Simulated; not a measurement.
# Charge state 0 of Sb_Ga in GaN (F-43m), part 2 of 2

Aim: the structure, spin and electronic states of Sb_Ga in GaN (F-43m) with charge 0. The model is a cell of 54 host atoms with 1 Ga taken out and 1 Sb put in.

Plane-wave PAW DFT, r2SCAN; relaxation and single points of a defect supercell.

So far: Set-up; Geometry, r2SCAN.

## Step 2: Geometry, r2SCAN (continued)

Level of this step: plane-wave PAW DFT, r2SCAN; relaxation of all atoms of a defect supercell; PAW set soft_1.

Relaxation path:

| step | energy less that of the first step (eV) | largest force component (eV/Å) |
| --- | --- | --- |
| 1 | 0.0000 | 2.7623 |
| 2 | -1.8981 | 1.3683 |
| 3 | -2.3103 | 0.8093 |
| 4 | -2.4785 | 0.3187 |
| 5 | -2.5044 | 0.2027 |
| 6 | -2.5127 | 0.0505 |
| 7 | -2.5160 | 0.0681 |
| 8 | -2.5189 | 0.0690 |
| 9 | -2.5298 | 0.1744 |
| 10 | -2.4549 | 0.5321 |
| 11 | -2.5409 | 0.1510 |
| 12 | -2.5386 | 0.2614 |
| 13 | -2.5560 | 0.0597 |
| 14 | -2.5575 | 0.0219 |
| 15 | -2.5576 | 0.0104 |

Relaxation steps 10, 12 were tried and not accepted.

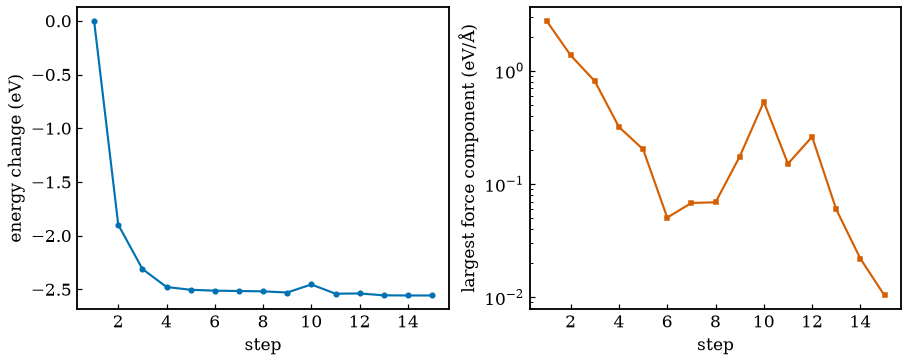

Energy and largest force along the relaxation.

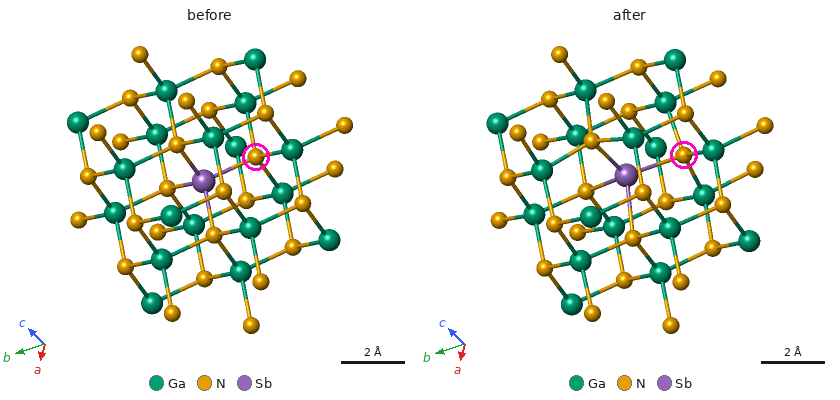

Before and after: the atoms that start within 5 Å of the centre. N30, which moves most, is ringed if it is among them.

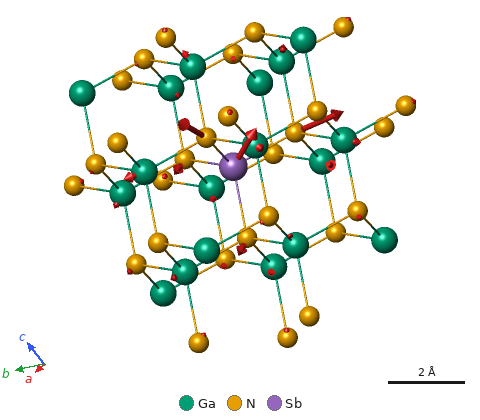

Displacements in the relaxation from the typed sites near the centre, exaggerated, the mean shift taken out; the longest in the cell stands for 0.29 Å.

The atoms that moved most (Å, from the sites as typed, ahead of the random displacement, the mean shift of all atoms taken out):

| atom | dx | dy | dz | length |
| --- | --- | --- | --- | --- |
| N30 | -0.185 | 0.187 | -0.128 | 0.292 |
| N18 | 0.186 | -0.185 | -0.127 | 0.291 |
| Sb35 | -0.006 | -0.005 | -0.250 | 0.250 |
| N34 | -0.005 | -0.005 | 0.086 | 0.087 |
| N36 | 0.005 | 0.005 | 0.085 | 0.086 |
| Ga47 | -0.055 | 0.056 | 0.031 | 0.084 |
| Ga5 | 0.056 | -0.055 | 0.031 | 0.084 |
| Ga25 | 0.014 | 0.043 | -0.024 | 0.051 |

The largest force component ends at 0.0104 eV/Å, within the tolerance of 0.02 eV/Å. The energy fell by 2.56 eV, counted from the randomly displaced start.

Neighbours of Sb35 at the end:

| atom | distance (Å) |
| --- | --- |
| N30 | 2.106 |
| N18 | 2.107 |
| N34 | 2.159 |
| N36 | 2.169 |
| Ga29 | 3.052 |
| Ga17 | 3.052 |
| Ga25 | 3.061 |
| Ga13 | 3.062 |

## Step 3: Single point on the relaxed structure

This run also reports how far each state near the gap is spread, and the spin density at the nuclei.

The input, q0_M2.point/input.yaml:

```yaml
crystal:
  checkpoint: "../q0_M2.relax.run"
  host: checkpoint
basis:
  ecutwfc: 500
  xc_grid: 2
hamiltonian:
  xc: r2scan
  pseudopotentials: { kind: paw, paw: { folder: soft_1 } }
kpoints:
  mp_grid: { grid: [2, 2, 2], shift: [0.5, 0.5, 0.5] }
magnetization:
  spin_polarized: true
  initial_magnetization: 2
  spin_locking: { lock_magnetization: hard }
scf:
  occupations: { method: fixed }
  max_iter: 100
output:
  forces: true
  eigenvalues: true
  charged_corrections:
    epsilon: 6.0
    static_epsilon: 10.56
    defect_position: [0.333333, 0.666667, 0.666667]
  eigenstates: { localisation: true }
  populations: true
  efg: {}
  band_densities: [{ bands: [v1, v1] }, { bands: [c1, c1] }]
  write_density: true
  write_potential: true
  volumetric_format: npy
checkpoint:
  read: "../q0_M2.relax.run"
  write: "../q0_M2.point.run"
  compress: false
  write_wavefunctions: false
  write_every: 100000
```

The run is started by

```sh
$ dft run input.yaml --threads 4 --pin off --max-ram 15073MiB --backend cpu --events-out ev --progress --plain --runs-dir out
```

Numbers of over 12 decimals in the logs are rounded to 6 here.

The program printed:

```text
[...]
crystal.checkpoint: the structure is that of <dir>, a `relax` run, at its step 15: its result, under r2scan at a charge of 0 e; 54 atoms read, 0 with a starting moment; crystal.structure_sha256 for this input is
Sb: output.efg is read without spin–orbit coupling, which moves field gradients at and beside such atoms by some per cent and up to a factor of two; PAW files take it under magnetization.noncollinear and magnetization.spin_orbit
[...]
Crystal: 54 atoms, lattice volume = 614.353 Å³
Basis set: ecut = 500 eV, 15593 PW (Γ), exchange–correlation on 144×144×144 points (8 copies of the dense FFT grid, shifted against one another)
Bands: 299, of which v1, the nominal top of the filled ones, is band 244 counted from 1 (243 counted from 0)
Symmetry: 1 space group operations
[...]
k-points: 4 of 8 (time reversal used)
[...]
Stability of the state it starts from, as read at its close in the collinear treatment: not read, because the mixer in use, unlike msr1, does not test its closes by its own steps (another_mixer); its run was given moments
Starting moments: Σ|m| = 2 μB on 54 of 54 sites; this step starts from the density that it was given
[...]
SCF iter   1: F=—  HF=-115465.030796 eV  |F-HF|=—  |Δ(HF+E_count)|=         —  Δρ=1.45e-6 (↑1.43e-6 ↓1.45e-6)  dr2=3.46e-8  dr2_τ=1.49e-10  dr2_m=5.38e-11  M=2.000 μB ∫|m|=2.167 μB  β_m=1.20  ethr=2.24e-11  ⟨swp⟩=3.0  Hψ=5887  notcnv=0
[...]
SCF iter   2: F=-115465.030796 eV  HF=-115465.030796 eV  |F-HF|=6.71e-9  |Δ(HF+E_count)|=   5.15e-9  Δρ=1.04e-6 (↑1.04e-6 ↓1.04e-6)  dr2=1.99e-8  dr2_τ=7.88e-11  dr2_m=3.97e-12  M=2.000 μB ∫|m|=2.167 μB  ethr=7.09e-12  ⟨swp⟩=6.0  Hψ=12028  notcnv=0
SCF 1 converged in 2 iterations: F = -115465.030796 eV  dr2 = 1.99e-8
[...]
this state was not tested for a lower state beside it, because the mixer in use, unlike msr1, does not test its closes by its own steps (another_mixer; see scf.mixing.algorithm and scf.lower_state_search)
SCF converged after 2 iterations
Magnetization: 2.0000 μB (245.0000 up, 243.0000 down)
Absolute magnetization: 2.1737 μB (∫|ρ↑−ρ↓|, with the PAW one-centre terms)
[...]
Per-site moments (μB) at R_I (Å): [(0.000835852, 0.801092), (0.00294934, 0.801139), (0.000892833, 0.800858), [... 51 left out ...]
Free energy (F): -115465.030796 eV
[...]
Internal energy: -115465.030796 eV  (E = F + TS)
E sigma→0 (E₀):  -115465.030796 eV
Fermi energy:    12.511244 (↑ 12.827586, ↓ 9.632792) eV
[...]
--- Forces (eV/Å), atoms counted from 1 ---
  atom   1  Ga     0.00001576    -0.00092518     0.00064204
  atom   2  N      0.00015227    -0.00035797    -0.00133570
  [... 15 atoms left out ...]
  atom  18  N     -0.00736386     0.00948786    -0.00706734
  [... 4 atoms left out ...]
  atom  23  Ga    -0.00033360    -0.00223331    -0.00126919
  [... 6 atoms left out ...]
  atom  30  N      0.00313928    -0.00217823    -0.00177196
  atom  31  Ga    -0.00043638     0.00087252     0.00239663
  [... 1 atom left out ...]
  atom  33  Ga    -0.00242927     0.00009615     0.00272826
  atom  34  N     -0.00256647    -0.00003678    -0.00591565
  atom  35  Sb     0.01036362    -0.00495144    -0.00039629
  atom  36  N      0.00026571     0.00412885    -0.00688196
  [... 14 atoms left out ...]
  atom  51  Ga    -0.00091642     0.00051937    -0.00109970
  [... 1 atom left out ...]
  atom  53  Ga     0.00009688     0.00173462     0.00013320
  [... 1 atom left out ...]
  max |Σ_I F_I| component: 1.04e-3 eV/Å
--- PAW observables at the nuclei: V_zz in 10²¹ V/m², potentials from the cell's mean, atoms counted from 1 ---
  [... 34 lines on atoms farther from the defect left out ...]
  atom  18  N  V_zz =    +0.989682   η = 0.9994   by run symmetry: allowed
            electrostatic potential = -518.381227 V   contact ρ = 1414.017095 e/Å³   contact ρ_s (e/Å³): all electrons +1.710309, valence +2.013609
  [... 8 lines on atoms farther from the defect left out ...]
  atom  23  Ga V_zz =    -1.308347   η = 0.4333   by run symmetry: allowed
[...]
atom  30  N  V_zz =    -0.990255   η = 0.9940   by run symmetry: allowed
[...]
atom  31  Ga V_zz =    +0.987731   η = 0.5992   by run symmetry: allowed
[...]
atom  33  Ga V_zz =    +1.186534   η = 0.4540   by run symmetry: allowed
[...]
atom  34  N  V_zz =    +1.503422   η = 0.2972   by run symmetry: allowed
[...]
atom  35  Sb V_zz =   -24.557415   η = 0.2552   by run symmetry: allowed
[...]
atom  36  N  V_zz =    +1.481850   η = 0.2777   by run symmetry: allowed
[...]
atom  51  Ga V_zz =    -1.388100   η = 0.4898   by run symmetry: allowed
[...]
atom  53  Ga V_zz =    -1.305230   η = 0.4334   by run symmetry: allowed
[...]
--- Band table (eV; the first three rows and the last of 8) ---
[...]
[... further k-points left out ...]
--- Löwdin populations: 54 sites ---
  site symbol       q [e]    m [muB]
     0     Ga     12.1639     0.0046
     1      N      5.8071     0.0038
  [... 15 atoms left out ...]
    17      N      5.8247     0.2965
  [... 4 atoms left out ...]
    22     Ga     12.1817     0.0127
  [... 6 atoms left out ...]
    29      N      5.8247     0.2970
    30     Ga     12.1916     0.0155
  [... 1 atom left out ...]
    32     Ga     12.1926     0.0168
    33      N      5.8369     0.1625
    34     Sb     13.5866     0.4984
    35      N      5.8378     0.1683
  [... 14 atoms left out ...]
    50     Ga     12.1814     0.0131
  [... 1 atom left out ...]
    52     Ga     12.1818     0.0127
  [... 1 atom left out ...]
  spilling = 0.001894 (of n_electrons = 488.000000)
--- Band densities, each state counted as filled ---
  window                                       electrons  max residual (eV)  cut levels
  bands: [v1, v1]                    1.000000 + 1.000000             2.1e-5           0
  bands: [c1, c1]                    1.000000 + 1.000000             2.8e-5           0
```

Elapsed: 2.1 min, on 4 threads of Arm Neoverse V2, shared host; peak memory 4.8 GiB; 7.8 min of CPU time.

States next to the filling edge at the first k-point, on the run's own zero (eigenstates.tsv). The participation number counts the atoms that a state is spread over, of 54; bands count from 0.

| spin | band | energy (eV) | occupation | participation | largest share on | share |
| --- | --- | --- | --- | --- | --- | --- |
| down | 237 | 8.912 | 1.00 | 31.7 | N10 | 0.06 |
| down | 238 | 8.941 | 1.00 | 29.8 | N20 | 0.06 |
| down | 239 | 9.162 | 1.00 | 37.0 | N32 | 0.04 |
| down | 240 | 9.168 | 1.00 | 36.4 | N42 | 0.04 |
| down | 241 | 9.624 | 1.00 | 35.4 | N32 | 0.04 |
| down | 242 | 9.633 | 1.00 | 35.2 | N2 | 0.04 |
| down | 243 | 12.195 | 0.00 | 20.8 | Sb35 | 0.12 |
| down | 244 | 13.143 | 0.00 | 21.9 | Sb35 | 0.13 |
| down | 245 | 13.738 | 0.00 | 17.8 | Sb35 | 0.19 |
| down | 246 | 14.098 | 0.00 | 27.2 | Sb35 | 0.13 |
| down | 247 | 14.294 | 0.00 | 44.5 | Sb35 | 0.06 |
| up | 239 | 9.117 | 1.00 | 36.1 | N32 | 0.04 |
| up | 240 | 9.123 | 1.00 | 35.4 | N50 | 0.04 |
| up | 241 | 9.580 | 1.00 | 34.0 | N40 | 0.04 |
| up | 242 | 9.586 | 1.00 | 33.7 | N2 | 0.04 |
| up | 243 | 11.211 | 1.00 | 8.6 | Sb35 | 0.20 |
| up | 244 | 12.539 | 1.00 | 12.2 | Sb35 | 0.24 |
| up | 245 | 12.895 | 0.00 | 42.2 | Sb35 | 0.08 |
| up | 246 | 13.812 | 0.00 | 15.7 | Sb35 | 0.19 |
| up | 247 | 14.184 | 0.00 | 31.1 | Sb35 | 0.11 |
| up | 248 | 14.394 | 0.00 | 51.8 | Ga9 | 0.03 |
| up | 249 | 14.542 | 0.00 | 48.0 | Ga11 | 0.04 |

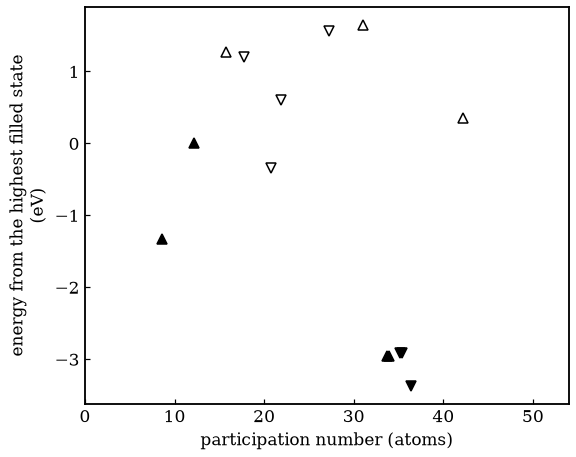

States next to the filling edge at the first k-point: energy against spread. Filled marks are occupied, open marks empty; triangles up and down are the spins.

Under r2SCAN at the first k-point of a 2×2×2 shifted mesh, the highest filled state is spin up, spread over 12 of 54 atoms, and the lowest empty one, 0.34 eV below it, is spin down, spread over 21 of 54 atoms.

Löwdin populations of the atoms near the centre, and their excess over far atoms of the same element, which can also hold differences between inequivalent host sites (the log counts sites from 0):

| atom | distance from the centre (Å) | electrons | excess |
| --- | --- | --- | --- |
| Sb35 | 0.25 | 13.587 | - |
| N36 | 2.00 | 5.838 | 0.030 |
| N34 | 2.00 | 5.837 | 0.029 |
| N30 | 2.24 | 5.825 | 0.017 |
| N18 | 2.24 | 5.825 | 0.017 |
| Ga31 | 3.16 | 12.192 | 0.027 |
| Ga33 | 3.16 | 12.193 | 0.028 |
| Ga53 | 3.20 | 12.182 | 0.017 |

The largest moments in the atoms' spheres: N30 0.24, N18 0.24, Sb35 0.13, N36 0.13, N34 0.13, N42 0.02 μB.

Isotropic hyperfine couplings from the contact spin densities (Fermi contact term with core polarisation, no dipolar part), the largest:

| atom | isotope | distance from the centre (Å) | contact spin density (e/Å³) | A (MHz) |
| --- | --- | --- | --- | --- |
| Sb35 | 121Sb | 0.25 | 47.0 | 3752.8 |
| N36 | 14N | 2.00 | 1.96 | 46.8 |
| N34 | 14N | 2.00 | 1.80 | 43.2 |
| N30 | 14N | 2.24 | 1.71 | 41.0 |
| N18 | 14N | 2.24 | 1.71 | 40.9 |
| Ga23 | 69Ga | 3.20 | 0.261 | 20.8 |
| Ga53 | 69Ga | 3.20 | 0.259 | 20.7 |
| Ga21 | 69Ga | 3.21 | 0.235 | 18.7 |
| Ga51 | 69Ga | 3.20 | 0.234 | 18.6 |
| Ga27 | 69Ga | 5.50 | 0.231 | 18.4 |

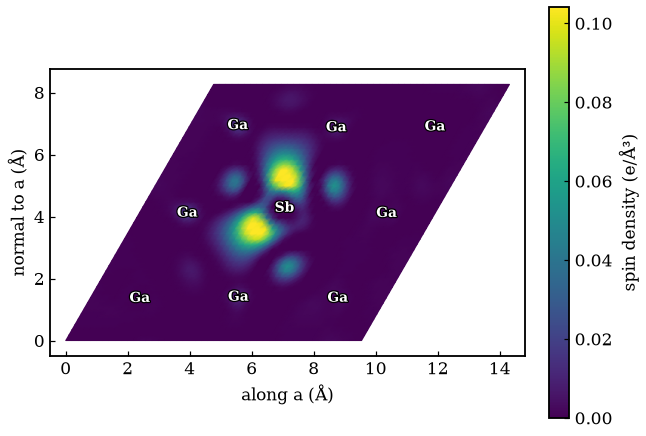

Spin density in the ac plane at fractional y = 0.667, through the centre, with atoms of Ga and Sb within 0.45 Å of it.

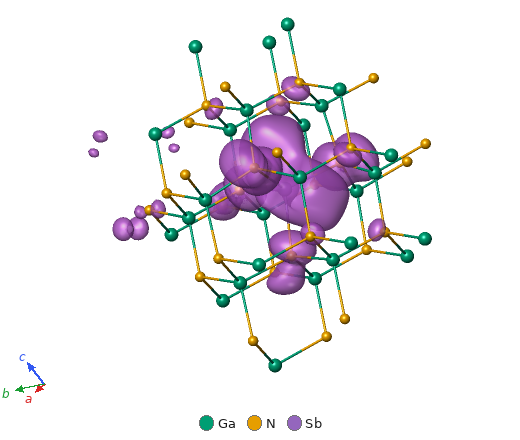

Surface of spin density = 0.016 e/Å³, which holds about 70 % of the integral of its size. Atoms within 5.5 Å of the centre are drawn.

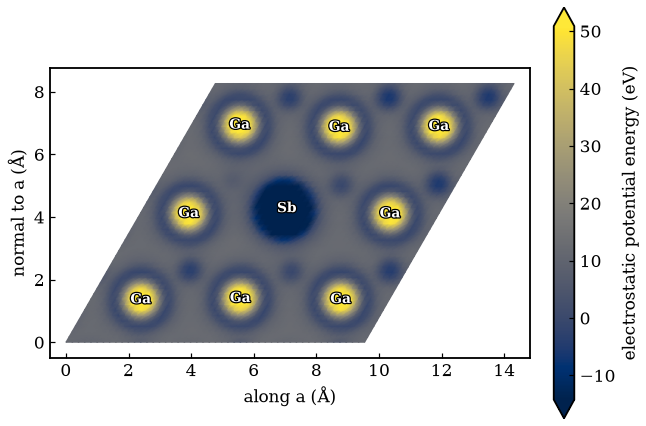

Electrostatic potential energy in the ac plane at fractional y = 0.667, through the centre, with atoms of Ga and Sb within 0.45 Å of it. With pseudopotentials it is smooth inside the atoms' cores, unlike the true potential.

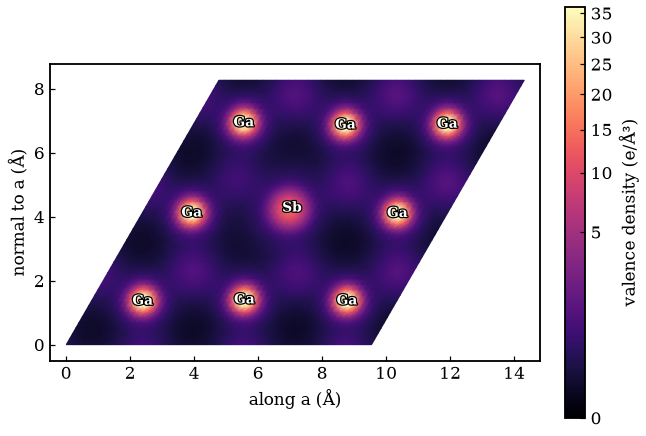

Valence density in the ac plane at fractional y = 0.667, through the centre, with atoms of Ga and Sb within 0.45 Å of it. It is the smooth field of the valence electrons, not physical close to the nuclei. The colour scale is stretched toward low values.

From the caveats of place-levels on the r2SCAN run of this state at a 2×2×2 shifted mesh, each cut to its opening words:

- charge 0 (2 μB): its alignment with the host at atomic sites is doubtful: the mean over the far sites moves by +0.0764 eV from their farther parts to their nearer, more than [...]
- charge 0 (2 μB): its moments are held at its close (magnetization.spin_locking), by a field of 0.172 eV a Bohr magneton, and its energy and levels are of the state that this [...]
- charge 0 (2 μB): flagged: stability check not made

## Step 4: Summary of results

```yaml
charge: 0
total_moment: 2.00 μB, locked in the input
energy_over_the_lowest_state_of_this_charge_uncorrected: 0.73 eV
energy_gained_in_the_first_finished_relaxation_of_this_state_as_set_up: 2.56 eV, from the randomly displaced start
largest_displacement_from_the_ideal_sites: 0.29 Å
neighbours_of_sb35: N 2.11, N 2.11, N 2.16, N 2.17, Ga 3.05, Ga 3.05, Ga 3.06, Ga 3.06 Å
move_of_sb35_off_its_site: 0.25 Å
highest_filled_state_at_the_first_k_point: spin up, spread over 12 of 54 atoms
lowest_empty_state_at_the_first_k_point: 0.34 eV below it, spin down, spread over 21 of 54 atoms
largest_contact_hyperfine_coupling: 3753 MHz (121Sb, Sb35)
```

**Reading.** At charge 0 the cell relaxes by 2.56 eV from its start (a figure that depends in part on that start) in its first finished relaxation; after the last one (r2SCAN) atoms stand up to 0.29 Å from the ideal sites; at the first k-point the highest filled state is spread over 12 of 54 atoms and the lowest empty one lies 0.34 eV below it. place-levels (r2SCAN) holds charge 0 at 0 μB (lowest) and 2 μB (0.73 eV over the lowest), and puts (+1/0) at 2.38 eV and (0/−1) at 2.52 eV (with band filling) above the valence top, with a gap of 2.17 eV. Another run of this charge, with another spin or start, lies 0.73 eV lower under r2SCAN at a 2×2×2 shifted mesh, so this is not the ground state. The energy fell by 2.558 eV from the randomly displaced start; against the sites as typed, N30 ends farthest off, by 0.29 Å, once the mean shift is taken out. What this leaves open: r2SCAN makes the gap too small and tends to spread out bound carriers; spin–orbit coupling, which can matter with heavy atoms, is left out.

[Logs are printed without paths, hosts, clocks, repeated set-up lines and the standing remarks that a program may print on its own settings, such as how far it seeks lower states.]

[Hosts, paths, dates, database ids (printed as entryN), source tags and the programs' standing remarks are cut or masked in the printed files.]

[A defect's name tells the site on which it was built; relaxed atoms can leave that site.]

[For some hosts the program warned that the k-mesh of the response run may be too coarse for force constants and the static dielectric constant; such warnings are not shown here.]
